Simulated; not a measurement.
# K2Se5 (P2_12_12_1) as a reference phase

Wanted: K2Se5 (P2_12_12_1) at rest, in the settings of the defect cells.

Main program and level: unnamed code; plane-wave PAW DFT, r2SCAN; relaxation of a reference phase for chemical potentials; PAW set soft_1.

**1. The starting structure**

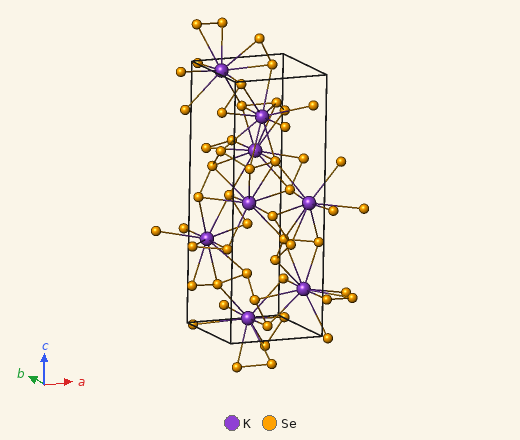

Start, viewed slightly off an axis; potassium purple, selenium orange. Some periodic images of atoms are drawn too.

**2. Reference phase**

Cell and atoms are relaxed together, until forces and stress fall under their thresholds.

r2scan/input.yaml reads:

```yaml
crystal:
  lattice:
    - [6.7568933, 0.0, 0.0]
    - [0.0, 7.0158493, 0.0]
    - [0.0, 0.0, 17.9865492]
  atoms:
    - { symbol: K, position: [0.87304272, 0.0860287, 0.50624247] }
    - { symbol: K, position: [0.37304272, 0.4139713, 0.49375753] }
    - { symbol: K, position: [0.12695728, 0.5860287, 0.99375753] }
    - { symbol: K, position: [0.62695728, 0.9139713, 0.00624247] }
    - { symbol: K, position: [0.08573371, 0.76115139, 0.33752288] }
    - { symbol: K, position: [0.58573371, 0.73884861, 0.66247712] }
    - { symbol: K, position: [0.91426629, 0.26115139, 0.16247712] }
    - { symbol: K, position: [0.41426629, 0.23884861, 0.83752288] }
    - { symbol: Se, position: [0.46633803, 0.62734432, 0.20517126] }
    - { symbol: Se, position: [0.96633803, 0.87265568, 0.79482874] }
    - { symbol: Se, position: [0.53366197, 0.12734432, 0.29482874] }
    - { symbol: Se, position: [0.03366197, 0.37265568, 0.70517126] }
    - { symbol: Se, position: [0.26055668, 0.86490403, 0.15045866] }
    - { symbol: Se, position: [0.76055668, 0.63509597, 0.84954134] }
    - { symbol: Se, position: [0.73944332, 0.36490403, 0.34954134] }
    - { symbol: Se, position: [0.23944332, 0.13509597, 0.65045866] }
    - { symbol: Se, position: [0.9303351, 0.75880767, 0.16212426] }
    - { symbol: Se, position: [0.4303351, 0.74119233, 0.83787574] }
    - { symbol: Se, position: [0.0696649, 0.25880767, 0.33787574] }
    - { symbol: Se, position: [0.5696649, 0.24119233, 0.66212426] }
    - { symbol: Se, position: [0.07230063, 0.64164482, 0.62630931] }
    - { symbol: Se, position: [0.57230063, 0.85835518, 0.37369069] }
    - { symbol: Se, position: [0.92769937, 0.14164482, 0.87369069] }
    - { symbol: Se, position: [0.42769937, 0.35835518, 0.12630931] }
    - { symbol: Se, position: [0.89690806, 0.57952132, 0.51674296] }
    - { symbol: Se, position: [0.39690806, 0.92047868, 0.48325704] }
    - { symbol: Se, position: [0.10309194, 0.07952132, 0.98325704] }
    - { symbol: Se, position: [0.60309194, 0.42047868, 0.01674296] }
basis:
  ecutwfc: 500
  xc_grid: 2
hamiltonian:
  xc: r2scan
  pseudopotentials: { kind: paw, paw: { folder: soft_1 } }
kpoints:
  mp_grid: { grid: [4, 4, 2] }
scf:
  occupations: { method: fermi_dirac, width: 0.01 }
  max_iter: 150
output:
  forces: true
  stress: true
relax:
  f_tol: 0.01
  max_steps: 60
  cell: {}
checkpoint:
  write: "../r2scan.run"
  compress: false
  write_wavefunctions: false
  write_every: 100000
```

Command:

```sh
> dft run input.yaml --threads 4 --pin off --max-ram 6594MiB --backend cpu --events-out ev --progress --plain --runs-dir out
```

Numbers of over 12 decimals in the logs are rounded to 6 here.

The program printed:

```text
[... repeated set-up lines and file paths are left out, and long positions are rounded to six places ...]
Engine: dft, aarch64-unknown-linux-gnu
Pseudopotentials: kind: paw
Pseudopotential: K, paw, valence charge 9, recommended cutoff 500 eV (meta_gga), soft_1/K.paw
Pseudopotential: Se, paw, valence charge 16, recommended cutoff 500 eV (meta_gga), soft_1/Se.paw
Functional definition: r2SCAN
  parameter k0 = 0.174
  parameter k1 = 0.065
  parameter a1 = 4.9479
  exchange = r2scan_x(k0 = k0, k1 = k1, a1 = a1)
  correlation = r2scan_c
Crystal: 28 atoms, lattice volume = 852.659 Å³
Basis set: ecut = 500 eV, 21641 PW (Γ), exchange–correlation on 100×108×270 points (8 copies of the dense FFT grid, shifted against one another)
Bands: 236, of which v1, the nominal top of the filled ones, is band 196 counted from 1 (195 counted from 0)
Symmetry: 4 space group operations
Space group: P212121 (ITA 19), of the structure as read, at distance tolerance 9.5e-5 Å
k-points: 18 of 32
Non-local potential: K, projectors of the file, l = 0: 3, l = 1: 2, l = 2: 2
Non-local potential: Se, projectors of the file, l = 0: 2, l = 1: 2, l = 2: 3, l = 3: 1
PAW form: soft (Blöchl's): semilocal exchange-correlation on the pseudo side does not see the compensation charge
PAW frozen core: K, regenerated for the run's functional (the file was generated under x = pbe(κ = 0.804, μ = 0.219515), c = pbe(β = 0.066725))
PAW frozen core: Se, regenerated for the run's functional (the file was generated under x = pbe(κ = 0.804, μ = 0.219515), c = pbe(β = 0.066725))
PAW one-centre angular grid: K, 302 points (default); XC on 160 Gauss nodes
PAW one-centre angular grid: Se, 590 points (default); XC on 160 Gauss nodes
Initial density: superposition of atomic densities (chi_scale 0.1, normalization cell, long waves kept (reshape's long-wave potential 0.25 eV rms))
Initial wavefunctions: pseudopotential atomic-orbital guess
Functional: x = r2scan, c = r2scan; τ floored in thin density (d = 2e-4 eV/Å³)
SCF iter   1: F=—  HF=-121940.410979 eV  |F-HF|=—  |Δ(HF+E_count)|=         —  Δρ=4.56e-2  dr2=5.85e1  dr2_τ=5.74e-1  ethr=3.10e-3  ⟨swp⟩=6.0  Hψ=16275  notcnv=0  defer=364
preconditioner: auto → Resta (q_TF=auto, 2.397 Å⁻¹)  ε∞=3.8  [insulator: Δε(μ)=1.093 eV  Ē_g=8.074 eV  σ=0.010 eV  W_gap=1.00  n_scr=200 (ndim 8)  ℏωp=13.5 eV  f_vac=0.031  D(μ)=0.00/eV (n_scr^D=0)  ε∞_Penn≈3.8]
SCF iter   2: F=—  HF=-121926.027137 eV  |F-HF|=—  |Δ(HF+E_count)|=    1.44e1  Δρ=2.24e-2  dr2=1.06e1  dr2_τ=1.60e-1  ethr=3.10e-3  ⟨swp⟩=3.0  Hψ=6786  notcnv=0  defer=639
SCF iter   3: F=—  HF=-121922.265305 eV  |F-HF|=—  |Δ(HF+E_count)|=    3.76e0  Δρ=7.52e-3  dr2=1.32e0  dr2_τ=2.97e-2  ethr=2.71e-3  ⟨swp⟩=3.1  Hψ=6958  notcnv=0  defer=476
automatic band count: iteration 3 solves 227 bands in place of 236: the levels show a gap, and the empty bands left out lie too high to hold charge; the band table lists the bands solved (type scf.n_extra_bands for more)
SCF iter   4: F=—  HF=-121921.887826 eV  |F-HF|=—  |Δ(HF+E_count)|=   3.77e-1  Δρ=3.30e-3  dr2=1.69e-1  dr2_τ=5.80e-3  ethr=3.37e-4  ⟨swp⟩=3.2  Hψ=8045  notcnv=0  defer=476
SCF iter   5: F=—  HF=-121921.870159 eV  |F-HF|=—  |Δ(HF+E_count)|=   1.77e-2  Δρ=1.12e-3  dr2=1.62e-2  dr2_τ=6.40e-4  ethr=4.31e-5  ⟨swp⟩=3.2  Hψ=7628  notcnv=0  defer=472
SCF iter   6: F=—  HF=-121921.874612 eV  |F-HF|=—  |Δ(HF+E_count)|=   4.45e-3  Δρ=3.13e-4  dr2=1.11e-3  dr2_τ=6.08e-5  ethr=4.14e-6  ⟨swp⟩=2.8  Hψ=7265  notcnv=0  defer=472
SCF iter   7: F=—  HF=-121921.875229 eV  |F-HF|=—  |Δ(HF+E_count)|=   6.16e-4  Δρ=1.12e-4  dr2=1.51e-4  dr2_τ=7.48e-6  ethr=2.83e-7  ⟨swp⟩=2.0  Hψ=7228  notcnv=0  defer=472
SCF iter   8: F=—  HF=-121921.875219 eV  |F-HF|=—  |Δ(HF+E_count)|=   9.72e-6  Δρ=4.56e-5  dr2=1.91e-5  dr2_τ=9.57e-7  ethr=3.85e-8  ⟨swp⟩=2.0  Hψ=7142  notcnv=0  defer=472
SCF iter   9: F=—  HF=-121921.875196 eV  |F-HF|=—  |Δ(HF+E_count)|=   2.31e-5  Δρ=1.17e-5  dr2=1.66e-6  dr2_τ=8.06e-8  ethr=4.87e-9  ⟨swp⟩=2.0  Hψ=7220  notcnv=0  defer=472
SCF iter  10: F=—  HF=-121921.875197 eV  |F-HF|=—  |Δ(HF+E_count)|=   7.41e-7  Δρ=4.32e-6  dr2=2.71e-7  dr2_τ=9.38e-9  ethr=4.23e-10  ⟨swp⟩=2.0  Hψ=7142  notcnv=0  defer=472
SCF iter  11: F=-121921.875197 eV  HF=-121921.875197 eV  |F-HF|=1.17e-8  |Δ(HF+E_count)|=   2.27e-8  Δρ=1.68e-6  dr2=2.93e-8  dr2_τ=1.08e-9  ethr=2.55e-11  ⟨swp⟩=4.0  Hψ=13590  notcnv=0
SCF 1 converged in 11 iterations: F = -121921.875197 eV  dr2 = 2.93e-8
  greatest PAW one-centre occupation: 1.000 electrons in one spin orbital (limit 2), on the Se atom at site 9 (counted from 0), in its partial waves of l = 2
relax step   1: F+E_penalty+E_count = -121921.87519661 eV  Δ(F+E_penalty+E_count) = +0.000e0 eV  max|allowed force component| = 2.643e-2 eV/Å  Δτ_max = 0.0000 Å  P = -0.021 GPa  Ω = 852.659 Å³  (11 SCF iters, dr2 threshold 1.00e-7 eV, accepted)
[... the SCF cycles and remarks between the steps are left out from here to the last step ...]
relax step   2: F+E_penalty+E_count = -121921.87653022 eV  Δ(F+E_penalty+E_count) = -1.334e-3 eV  max|allowed force component| = 9.703e-3 eV/Å  Δτ_max = 0.0147 Å  P = -0.014 GPa  Ω = 853.280 Å³  energy of the carried Pulay correction = -3.888e-5 eV  (7 SCF iters, dr2 threshold 4.37e-8 eV, accepted)
Initial wavefunctions: pseudopotential atomic-orbital guess (no wavefunctions were taken with the density)
iter 1 solved again at ethr=4.20e-8 eV; its pass at ethr=3.10e-3 eV (dr2=1.65e-4 eV) is discarded
SCF iter   1: F=—  HF=-121921.876584 eV  |F-HF|=—  |Δ(HF+E_count)|=         —  Δρ=1.78e-5  dr2=7.77e-8  dr2_τ=3.29e-9  ethr=4.20e-8  ⟨swp⟩=5.7  Hψ=27578  notcnv=0
SCF iter   2: F=—  HF=-121921.876573 eV  |F-HF|=—  |Δ(HF+E_count)|=   1.15e-5  Δρ=8.95e-6  dr2=1.84e-8  dr2_τ=2.50e-7  ethr=1.98e-11  ⟨swp⟩=3.3  Hψ=9839  notcnv=0
SCF iter   3: F=—  HF=-121921.876575 eV  |F-HF|=—  |Δ(HF+E_count)|=   2.23e-6  Δρ=2.18e-6  dr2=2.78e-9  dr2_τ=1.45e-8  ethr=4.69e-12  ⟨swp⟩=2.0  Hψ=7776  notcnv=0
SCF iter   4: F=—  HF=-121921.876575 eV  |F-HF|=—  |Δ(HF+E_count)|=   1.42e-7  Δρ=2.10e-7  dr2=5.26e-10  dr2_τ=5.72e-11  ethr=1.00e-12  ⟨swp⟩=2.0  Hψ=7776  notcnv=0
SCF iter   5: F=-121921.876575 eV  HF=-121921.876575 eV  |F-HF|=3.49e-10  |Δ(HF+E_count)|=  4.80e-10  Δρ=1.40e-7  dr2=1.15e-10  dr2_τ=4.26e-11  ethr=1.00e-12  ⟨swp⟩=4.0  Hψ=11921  notcnv=0
SCF 3 converged in 5 iterations: F = -121921.876575 eV  dr2 = 1.15e-10
relax step   3: F+E_penalty+E_count = -121921.87657511 eV  Δ(F+E_penalty+E_count) = -4.489e-5 eV  max|allowed force component| = 9.692e-3 eV/Å  Δτ_max = 0.0000 Å  P = -0.014 GPa  Ω = 853.280 Å³  stress off target by 3.22e-2 GPa  SCF on the basis re-selected at this cell (its energy is not comparable with the rows above)  (5 SCF iters)
basis re-selected at this cell: Δ(F+E_penalty+E_count) = -4.489e-5 eV, ΔP = +0.000 GPa vs the last step (what re-selecting the basis moved, of the pressure what is left beyond the Pulay correction that the steps carried, after the strain that the cell walked [...]
SCF converged after 5 iterations
Free energy (F): -121921.876575 eV
Harris-Foulkes:  -121921.876575 eV  (|F-HF|=3.49e-10)
Internal energy: -121921.876575 eV  (E = F + TS)
E sigma→0 (E₀):  -121921.876575 eV
Fermi energy:    5.478021 eV
--- Per-component energies (eV) ---
  E_band       = -9660.827299
  E_kinetic    = 4246.132722
  E_local      = -65981.297358  (includes V_loc(G=0)·N_el)
  E_nonlocal   = -6973.049976
  E_hartree    = 33256.733787
  E_xc         = -2688.104952
  E_vxc        = -3437.712747  (∫ρ·V_xc dr)
  E_paw        = -49145.386532  (= ΣΔE_a)
  E_vpaw       = -4218.556852  (= ΣTr[D̂ρ^β])
  E_aug_tail   = -0.000157  (compensation charges beyond the density's cutoff)
  E_vtau       = 190.189192  (kinetic-family band-sum trace: ∫τ·v_τ [+ j·A + Jᵃ·Aᵃ] dr)
  E_ewald      = -34600.039426
  E_core_change = -36.864682  (= ΣΔE_core)
  E_smearing   = -0.000000  (= −TS)
  E_closure    = 0.000000  (closes the sum)
  Σ components = -121921.876575   (vs F -121921.876575, Δ=0.00e0)
--- Forces (eV/Å), atoms counted from 1 ---
  atom   1  K     -0.00057257     0.00035669    -0.00085763
  atom   2  K     -0.00057257    -0.00035669     0.00085763
  atom   3  K      0.00057257     0.00035669     0.00085763
  atom   4  K      0.00057257    -0.00035669    -0.00085763
  atom   5  K      0.00969177    -0.00058449    -0.00009446
  atom   6  K      0.00969177     0.00058449     0.00009446
  atom   7  K     -0.00969177    -0.00058449     0.00009446
  atom   8  K     -0.00969177     0.00058449    -0.00009446
  atom   9  Se    -0.00013098     0.00563098    -0.00211484
  atom  10  Se    -0.00013098    -0.00563098     0.00211484
  atom  11  Se     0.00013098     0.00563098     0.00211484
  atom  12  Se     0.00013098    -0.00563098    -0.00211484
  atom  13  Se     0.00414688    -0.00514095     0.00335669
  atom  14  Se     0.00414688     0.00514095    -0.00335669
  atom  15  Se    -0.00414688    -0.00514095    -0.00335669
  atom  16  Se    -0.00414688     0.00514095     0.00335669
  atom  17  Se    -0.00202085    -0.00006425     0.00388682
  atom  18  Se    -0.00202085     0.00006425    -0.00388682
  atom  19  Se     0.00202085    -0.00006425    -0.00388682
  atom  20  Se     0.00202085     0.00006425     0.00388682
  atom  21  Se     0.00230850     0.00728804     0.00253210
  atom  22  Se     0.00230850    -0.00728804    -0.00253210
  atom  23  Se    -0.00230850     0.00728804    -0.00253210
  atom  24  Se    -0.00230850    -0.00728804     0.00253210
  atom  25  Se    -0.00462281    -0.00044236     0.00264153
  atom  26  Se    -0.00462281     0.00044236    -0.00264153
  atom  27  Se     0.00462281    -0.00044236    -0.00264153
  atom  28  Se     0.00462281     0.00044236     0.00264153
  max |Σ_I F_I| component: 1.73e-18 eV/Å
--- Stress (GPa, compression-positive) ---
        0.002327      -0.000000      -0.000000
       -0.000000      -0.010856      -0.000000
       -0.000000      -0.000000      -0.032210
  P = ⅓ Tr σ = -0.0136 GPa (-0.136 kbar)
--- Relaxed structure (2 steps of the walk, 2 accepted, 1 SCFs on fresh bases) ---
  F+E_penalty+E_count = -121921.87657511 eV   max|allowed force component| = 9.692e-3 eV/Å   (the final SCF, on the basis selected at the relaxed cell)
  cell:  # Å, volume = 853.2796 Å³
    - [6.758107, 0, 0]
    - [0, 7.016757, 2.136177675255867e-19]
    - [0, 5.476523684157707e-19, 17.994087]
  atoms:
    - { symbol: K, position: [0.873968, 0.086232, 0.506269] }
    - { symbol: K, position: [0.373968, 0.413768, 0.493731] }
    - { symbol: K, position: [0.126032, 0.586232, 0.993731] }
    - { symbol: K, position: [0.626032, 0.913768, 0.006269] }
    - { symbol: K, position: [0.087402, 0.760832, 0.337596] }
    - { symbol: K, position: [0.587402, 0.739168, 0.662404] }
    - { symbol: K, position: [0.912598, 0.260832, 0.162404] }
    - { symbol: K, position: [0.412598, 0.239168, 0.837596] }
    - { symbol: Se, position: [0.465099, 0.626595, 0.204696] }
    - { symbol: Se, position: [0.965099, 0.873405, 0.795304] }
    - { symbol: Se, position: [0.534901, 0.126595, 0.295304] }
    - { symbol: Se, position: [0.034901, 0.373405, 0.704696] }
    - { symbol: Se, position: [0.259248, 0.864003, 0.150209] }
    - { symbol: Se, position: [0.759248, 0.635997, 0.849791] }
    - { symbol: Se, position: [0.740752, 0.364003, 0.349791] }
    - { symbol: Se, position: [0.240752, 0.135997, 0.650209] }
    - { symbol: Se, position: [0.929106, 0.758642, 0.162163] }
    - { symbol: Se, position: [0.429106, 0.741358, 0.837837] }
    - { symbol: Se, position: [0.070894, 0.258642, 0.337837] }
    - { symbol: Se, position: [0.570894, 0.241358, 0.662163] }
    - { symbol: Se, position: [0.073692, 0.641846, 0.625687] }
    - { symbol: Se, position: [0.573692, 0.858154, 0.374313] }
    - { symbol: Se, position: [0.926308, 0.141846, 0.874313] }
    - { symbol: Se, position: [0.426308, 0.358154, 0.125687] }
    - { symbol: Se, position: [0.897478, 0.579912, 0.516359] }
    - { symbol: Se, position: [0.397478, 0.920088, 0.483641] }
    - { symbol: Se, position: [0.102522, 0.079912, 0.983641] }
    - { symbol: Se, position: [0.602522, 0.420088, 0.016359] }
```

The job ended after 12 min (4 threads of Arm Neoverse V1, shared host; peak memory 5.6 GiB).

Relaxation path:

```tsv
step	energy less that of the first step (eV)	largest force component (eV/Å)	pressure (GPa)	volume (Å³)
1	0.0000	0.0264	-0.02	852.66
2	-0.0013	0.0097	-0.01	853.28
3*	-0.0014	0.0097	-0.01	853.28
```

Relaxation steps marked * repeat the geometry before them on a plane-wave basis chosen anew for their cell, so energy and pressure can jump there.

Forces are held to the 4 operations that the run works with; a distortion that breaks them can't arise in this run.

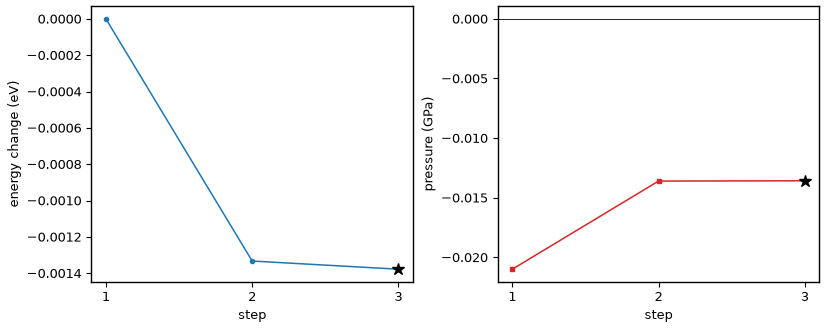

Energy and pressure along the relaxation. Stars mark steps on a basis chosen anew.

```tsv
conventional cell, symmetrised	before	after	change
a (Å)	6.757	6.758	+0.0 %
b (Å)	7.016	7.017	+0.0 %
c (Å)	17.987	17.994	+0.0 %
volume (Å³/atom)	30.45	30.47	+0.1 %
```

The atoms that moved most (Å, as changes of fractional coordinates times the final cell):

```tsv
atom	dx	dy	dz	length
Se21	0.009	0.001	-0.011	0.015
Se24	-0.009	-0.001	-0.011	0.015
Se22	0.009	-0.001	0.011	0.015
Se23	-0.009	0.001	0.011	0.015
Se10	-0.008	0.005	0.009	0.013
Se12	0.008	0.005	-0.009	0.013
Se9	-0.008	-0.005	-0.009	0.013
Se11	0.008	-0.005	0.009	0.013
```

Final coordinates:

```xyz
28
Lattice="6.7581 0.0000 0.0000 0.0000 7.0168 0.0000 0.0000 0.0000 17.9941" Properties=species:S:1:pos:R:3 pbc="T T T"
K     5.9064    0.6051    9.1098
K     2.5273    2.9033    8.8842
K     0.8517    4.1134   17.8813
K     4.2308    6.4117    0.1128
K     0.5907    5.3386    6.0747
K     3.9697    5.1866   11.9193
K     6.1674    1.8302    2.9223
K     2.7884    1.6782   15.0718
Se    3.1432    4.3967    3.6833
Se    6.5222    6.1285   14.3108
Se    3.6149    0.8883    5.3137
Se    0.2359    2.6201   12.6804
Se    1.7520    6.0625    2.7029
Se    5.1311    4.4626   15.2912
Se    5.0061    2.5541    6.2942
Se    1.6270    0.9543   11.6999
Se    6.2790    5.3232    2.9180
Se    2.8999    5.2019   15.0761
Se    0.4791    1.8148    6.0791
Se    3.8582    1.6935   11.9150
Se    0.4980    4.5037   11.2587
Se    3.8771    6.0215    6.7354
Se    6.2601    0.9953   15.7325
Se    2.8810    2.5131    2.2616
Se    6.0653    4.0691    9.2914
Se    2.6862    6.4560    8.7027
Se    0.6929    0.5607   17.6997
Se    4.0719    2.9477    0.2944
```

Numbers from this step:

```yaml
energy_per_atom_on_the_program_s_zero: -4354.3527 eV
```

**3. Outcome**

```json
{
 "formation energy from K (bcc) and Se (trigonal (grey) selenium)": "-0.687 eV/atom",
 "volume per atom, start and end": "30.45 and 30.47 Å³",
 "cell vectors at the end, lengths": "6.758, 7.017, 17.994 Å"
}
```

The cell grew by 0.1 % in volume. From the first step to the last the energy fell by 0.001 eV, across changes of basis, and the largest move was 0.015 Å (Se21 and 3 other atoms alike). The energy per atom is on the program's own zero and has a meaning only in differences between runs alike.

[Logs are printed without paths, hosts, clocks, repeated set-up lines and the standing remarks that a program may print on its own settings, such as how far it seeks lower states.]

[Elemental Th, Pa, Ac and Ra were run at their measured lattice, without relaxation.]

[Hosts, paths, dates, database ids (printed as entryN), source tags and the programs' standing remarks are cut or masked in the printed files.]
